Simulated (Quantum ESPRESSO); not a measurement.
# CsBr (Pm-3m): from Born charge to LO-TO splitting

How high does the longitudinal optical mode of CsBr (Pm-3m) lie, given the transverse one, the Born charge and ε∞?

Program: Quantum ESPRESSO 7.5. Level of theory: DFT PBE, scalar-relativistic, plane waves, PseudoDojo norm-conserving pseudopotentials. Results are calculated unless marked as measured.

The database entry behind the starting cell differs from later determinations by our own check (0.1 to 0.3 % short, probably kX units), so it need not match the best structure at ambient conditions.

## 1. Set-up

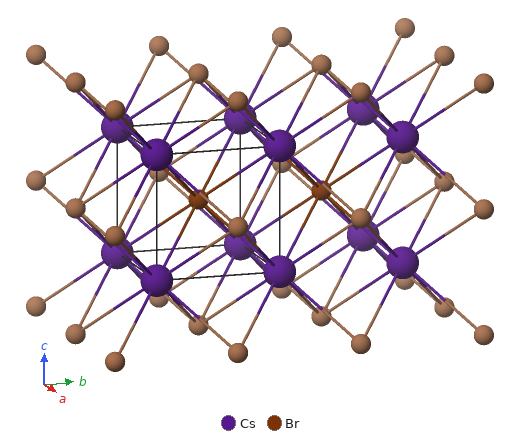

The cell as given, slightly off an axis (caesium purple, bromine brown). 1×2×1 cells are drawn. Some periodic images of atoms are drawn too.

This is the cell after its relaxation at this level of theory, not the database cell from which that began.

## 2. What the response run gave

A linear-response run on the relaxed cell, with the response to an electric field; only its zone-centre results are used. Cutoff 55 Ry, k mesh 8×8×8.

Log:

```text
[banners, grids, parts of the stress and lines that vanish by symmetry left out]
Program PHONON v.7.5
     Reading xml data from directory:

[...]
Exchange-correlation= PBE
                           (   1   4   3   4   0   0   0)
[...]
(  10 q-points):
[...]
kinetic-energy cut-off    =      55.0000  Ry
     charge density cut-off    =     220.0000  Ry
     convergence threshold     =      1.0E-18
[...]
Exchange-correlation= PBE
                           (   1   4   3   4   0   0   0)
[...]
q = (   0.0000000   0.0000000   0.0000000 )
     49 Sym.Ops. (with q -> -q+G )
     G cutoff =  383.0053  (  31439 G-vectors)     FFT grid: ( 40, 40, 40)
     number of k points=    35
[...]
Mode symmetry, O_h (m-3m)  point group:
[...]
Dielectric constant
[...]
End of electric fields calculation
          Dielectric constant in cartesian axis
          (       2.936626151       0.000000000       0.000000000 )
          (      -0.000000000       2.936626151       0.000000000 )
          (       0.000000000       0.000000000       2.936626151 )
          Effective charges (d Force / dE) in cartesian axis without acoustic sum rule applied (asr)
           atom    1  Cs    Mean Z*:        1.31773
      Ex  (        1.31773        0.00000       -0.00000 )
      Ey  (        0.00000        1.31773        0.00000 )
      Ez  (        0.00000        0.00000        1.31773 )
           atom    2  Br    Mean Z*:       -1.31920
      Ex  (       -1.31920        0.00000        0.00000 )
      Ey  (        0.00000       -1.31920        0.00000 )
      Ez  (        0.00000        0.00000       -1.31920 )
          Effective charges Sum: Mean:       -0.00147
[...]
Effective charges (d Force / dE) in cartesian axis with asr applied:
           atom    1  Cs    Mean Z*:        1.31846
[...]
atom    2  Br    Mean Z*:       -1.31846
[...]
Representation #   1 modes #   1   2   3
[...]
End of self-consistent calculation
     Convergence has been achieved
     Representation #   2 modes #   4   5   6
[...]
End of self-consistent calculation
     Convergence has been achieved
[...]
Dielectric constant in cartesian axis
          (       2.936626151       0.000000000       0.000000000 )
          (      -0.000000000       2.936626151       0.000000000 )
          (       0.000000000       0.000000000       2.936626151 )
          Effective charges (d Force / dE) in cartesian axis without acoustic sum rule applied (asr)
           atom    1  Cs    Mean Z*:        1.31773
[...]
freq (   3-   4) =         49.9  [cm-1]   --> E_u  X_5' M_5'
     freq (   5-   6) =         69.4  [cm-1]   --> E_u  X_5' M_5'
[...]
Mode symmetry, C_3v (3m)   point group:
[...]
q = (    0.250000000   0.250000000   0.250000000 )
[...]
Mode symmetry, C_3v (3m)   point group:
     freq (   1-   2) =         39.3  [cm-1]   --> E    L_3
     freq (   3-   3) =         49.0  [cm-1]   --> A_1  L_1
     freq (   4-   5) =         60.7  [cm-1]   --> E    L_3
     freq (   6-   6) =         72.7  [cm-1]   --> A_1  L_1
[...]
Mode symmetry, C_2v (mm2)  point group:
[...]
Convergence has been achieved
[...]
Convergence has been achieved
[...]
q = (    0.250000000   0.250000000  -0.500000000 )
[...]
Mode symmetry, C_2v (mm2)  point group:
     freq (   1-   1) =         41.9  [cm-1]   --> B_1  D_3  S_3
     freq (   2-   2) =         42.5  [cm-1]   --> A_1  D_1  S_1
     freq (   3-   3) =         54.4  [cm-1]   --> B_2  D_4  S_4
     freq (   4-   4) =         58.4  [cm-1]   --> A_2  D_2  S_2
     freq (   5-   5) =         59.6  [cm-1]   --> B_2  D_4  S_4
     freq (   6-   6) =         72.3  [cm-1]   --> A_1  D_1  S_1
[...]
Mode symmetry, C_4v (4mm)  point group:
[...]
Representation #   1 mode #   1
[...]
Convergence has been achieved
     Representation #   2 mode #   2
[...]
Convergence has been achieved
     Representation #   3 modes #   3   4
[...]
Convergence has been achieved
     Representation #   4 modes #   5   6
[...]
Convergence has been achieved
[...]
q = (    0.250000000  -0.500000000  -0.500000000 )
[...]
freq (    5) =       2.060366 [THz] =      68.726398 [cm-1]
     freq (    6) =       2.060366 [THz] =      68.726398 [cm-1]
[...]
Mode symmetry, C_4v (4mm)  point group:
     freq (   1-   1) =         41.1  [cm-1]   --> A_1  G_1 D_1
     freq (   2-   3) =         50.6  [cm-1]   --> E    G_5 D_5
     freq (   4-   4) =         57.4  [cm-1]   --> B_2  G_4 D_2'
     freq (   5-   6) =         68.7  [cm-1]   --> E    G_5 D_5
[...]
Mode symmetry, O_h (m-3m)  point group:
[...]
Representation #   1 modes #   1   2   3
[...]
End of self-consistent calculation
     Convergence has been achieved
     Representation #   2 modes #   4   5   6
[...]
End of self-consistent calculation
     Convergence has been achieved
[...]
q = (   -0.500000000  -0.500000000  -0.500000000 )
[...]
freq (    1) =       1.531857 [THz] =      51.097259 [cm-1]
     freq (    2) =       1.531857 [THz] =      51.097259 [cm-1]
     freq (    3) =       1.531857 [THz] =      51.097259 [cm-1]
     freq (    4) =       2.041702 [THz] =      68.103837 [cm-1]
     freq (    5) =       2.041702 [THz] =      68.103837 [cm-1]
     freq (    6) =       2.041702 [THz] =      68.103837 [cm-1]
[...]
Mode symmetry, O_h (m-3m)  point group:
     freq (   1-   3) =         51.1  [cm-1]   --> T_1u G_15  G_4-
     freq (   4-   6) =         68.1  [cm-1]   --> T_2g G_25' G_5+

   JOB DONE.
```

```tsv
quantity	value
cell volume Ω (Å³)	84.434
mass of Cs (u)	132.905
mass of Br (u)	79.904
Born charge of Cs, raw (e)	1.318
Born charge of Br, raw (e)	-1.319
ε∞	2.937
ω(TO) after the sum rule (cm⁻¹)	55.1
```

## 3. The calculation

The charges must sum to zero over the cell; taking off their mean, -0.001 e, leaves Z* = 1.318 e on Cs. In the polar mode Cs moves against Br, so the reduced mass is μ = 132.91 × 79.90 / 212.81 = 49.902 u.

A longitudinal wave builds up a field that adds to the restoring force: ω(LO)² = ω(TO)² + 4π Z*² / (μ Ω ε∞), in Hartree atomic units. With μ = 90966 electron masses and Ω = 569.79 bohr³ the second term is 1.4352e-07 Ha², or 6913 cm⁻² (1 Ha = 219474.6 cm⁻¹).

So ω(LO) = √(3040 + 6913) = 99.8 cm⁻¹, and by the Lyddane-Sachs-Teller relation ε₀ = ε∞ (ω(LO)/ω(TO))² = 9.61.

## 4. Check against the program

The analysis program adds the same non-analytic term to the full matrix, here for q along (1 0 0).

Log:

```text
[banner, memory and clock lines left out]
Program DYNMAT v.7.5

     Reading Dynamical Matrix from file x.dyn1
     ...Force constants read
     ...epsilon and Z* read

     Polarizability (A^3 units)
     multiply by 0.607702 for Clausius-Mossotti correction
        13.012242   -0.000000    0.000000
         0.000000   13.012242    0.000000
         0.000000    0.000000   13.012242

     IR activities are in (D/A)^2/amu units

# mode   [cm-1]    [THz]      IR
    1     -0.00   -0.0000    0.0000
    2     -0.00   -0.0000    0.0000
    3      0.00    0.0000    0.0000
    4     55.14    1.6530    0.8037
    5     55.14    1.6530    0.8037
    6     99.77    2.9909    0.8037
```

ε₀ comes from the program's run without a direction of q.

```tsv
quantity	by hand	program
ω(LO) (cm⁻¹)	99.8	99.8
ε₀	9.61	9.61
```

## 5. Results

| Property | Result |
| --- | --- |
| TO mode | 55.14 cm⁻¹ |
| LO mode | 99.77 cm⁻¹ |
| static dielectric constant | 9.614 |

What this shows: The LO mode of CsBr (Pm-3m) lies at 100 cm⁻¹, 45 cm⁻¹ above the TO mode; the formula meets the program within 0.1 cm⁻¹, as it must for a cubic crystal with one polar mode. ω(LO)² − ω(TO)² goes with Z*²/ε∞: an error of 5 % in ε∞ would move the LO mode by 1.7 cm⁻¹, and semilocal functionals tend to overestimate ε∞. These are harmonic values at zero temperature, at the volume of this functional, for the structure held cubic; stability elsewhere in the zone is no part of this calculation.

Measured cost of this study's runs, whether or not they are used above (PBE, CsBr, 2 atoms, k-mesh 8×8×8, cutoff 55 Ry), on shared hosts:

| program | run | q-mesh | hardware | runs | wall time |
| --- | --- | --- | --- | --- | --- |
| Quantum ESPRESSO's pw.x | SCF | – | 4 MPI ranks of Arm Neoverse V2 | 1 | 7.3 s |
| Quantum ESPRESSO's ph.x | phonons by linear response | 4×4×4 | 4 MPI ranks of Arm Neoverse V2 | 1 | 34 min |
| Quantum ESPRESSO's dynmat.x | zone-centre modes, IR and Raman | – | 1 thread of Arm Neoverse V2 | 2 | 0.45 s each |

Each time is that of one step. Some steps read the files of earlier runs, which need not all be listed here.

[Host names and launcher messages were left out of these logs when they were recorded.]

[Logs are printed without paths, hosts, clocks, repeated set-up lines and the standing remarks that a program may print on its own settings, such as how far it seeks lower states.]

[Hosts, paths, dates, database ids (printed as entryN), source tags and the programs' standing remarks are cut or masked in the printed files.]
